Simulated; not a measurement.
## Electronic structure of Ge in real space

Input file:

```
crystal:
  lattice:
    - [0.0, 2.8661367691, 2.8661367691]
    - [2.8661367691, 0.0, 2.8661367691]
    - [2.8661367691, 2.8661367691, 0.0]
  atoms:
    - { symbol: Ge, position_ang: [4.299205154, 4.299205154, 4.299205154] }
    - { symbol: Ge, position_ang: [2.866136769, 2.866136769, 2.866136769] }
hamiltonian:
  xc: rpbe
  pseudopotentials: { kind: paw, source: jth }
  dispersion: d3bj
magnetization:
  noncollinear: true
  spin_orbit: false
kpoints:
  mp_grid: { grid: [8, 8, 8] }
scf:
  occupations: { method: methfessel_paxton, width: 0.1 }
output:
  forces: true
  stress: true
  eigenvalues: true
  write_density: true
  write_potential: true
  elf: true
  volumetric_format: npy
```

Launched as:

```sh
dft run input.yaml --threads 1 --pin off --max-ram 2560MiB --backend cpu --events-out ev --progress --plain --runs-dir out
```

Below, planes, directions and counts refer to the conventional cell (a = 5.73 Å, b = 5.73 Å, c = 5.73 Å, α = 90.00°, β = 90.00°, γ = 90.00°).

Space group Fd-3m; computed pressure about −6 GPa in this cell.

Method: Kohn-Sham DFT of a periodic cell, RPBE with D3(BJ), JTH PAW.

The density is the valence pseudo-density of a PAW calculation; it isn't the true density close to the nuclei.

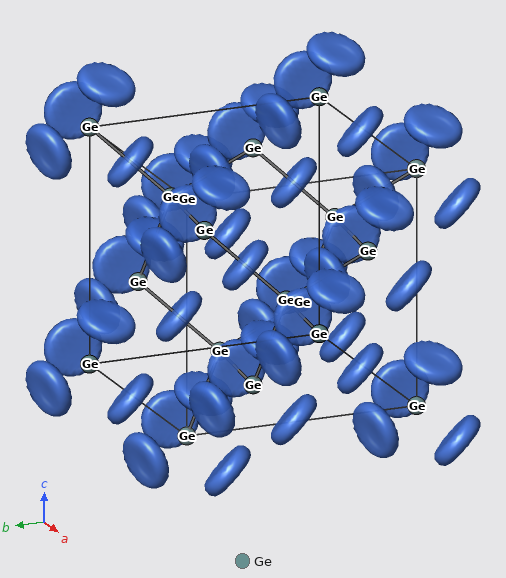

Figure 1. Isosurface of the ELF at 0.65 (blue), seen at an oblique angle. Core shells and regions of very low density are left out. Sticks mark near contacts.

> What do the ELF domains correspond to?

The ELF exceeds this value in 16 regions between bonded Ge–Ge atoms (shared pairs), counted in one cell of 8 atoms. Regions shared between cells count once. Along the contacts the grid gives the following. Ge–Ge (2.48 Å): the ELF peaks at about 0.80 between the atoms; a shared electron pair.

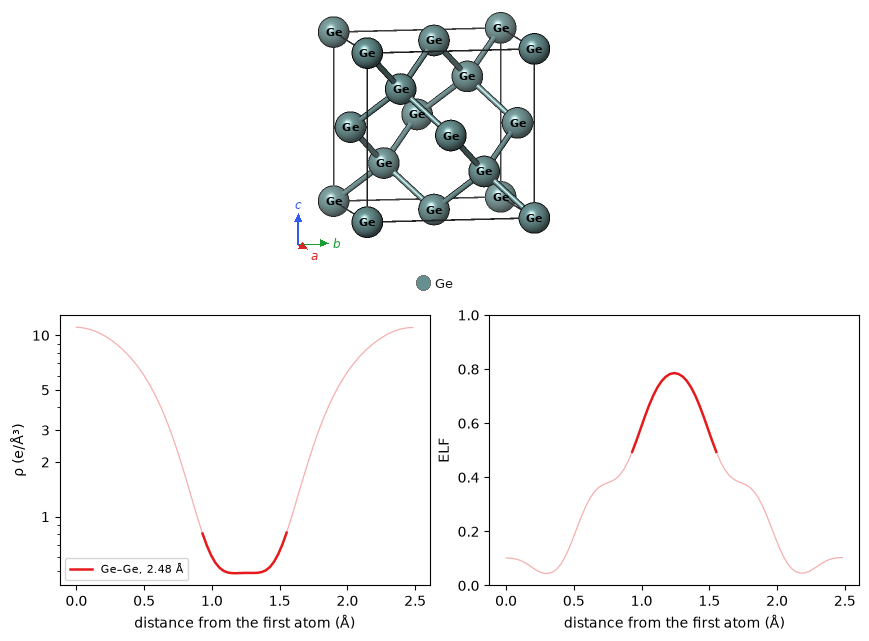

Figure 2. Valence pseudo-density and ELF along straight lines between neighbouring atoms. Thin, pale parts lie inside the atomic spheres. The structure is drawn too.

> What can be read from the curves?

Ge–Ge (2.48 Å): ρ is about 0.49 e/Å³ halfway; the ELF peaks at about 0.80 between the atoms (a covalent bond).

Cost: the run behind this (2 atoms in its input) took 42 s of wall time on one thread of Arm Neoverse V2, with a peak memory of 0.65 GiB. The host was shared with other jobs. The program was a development build.
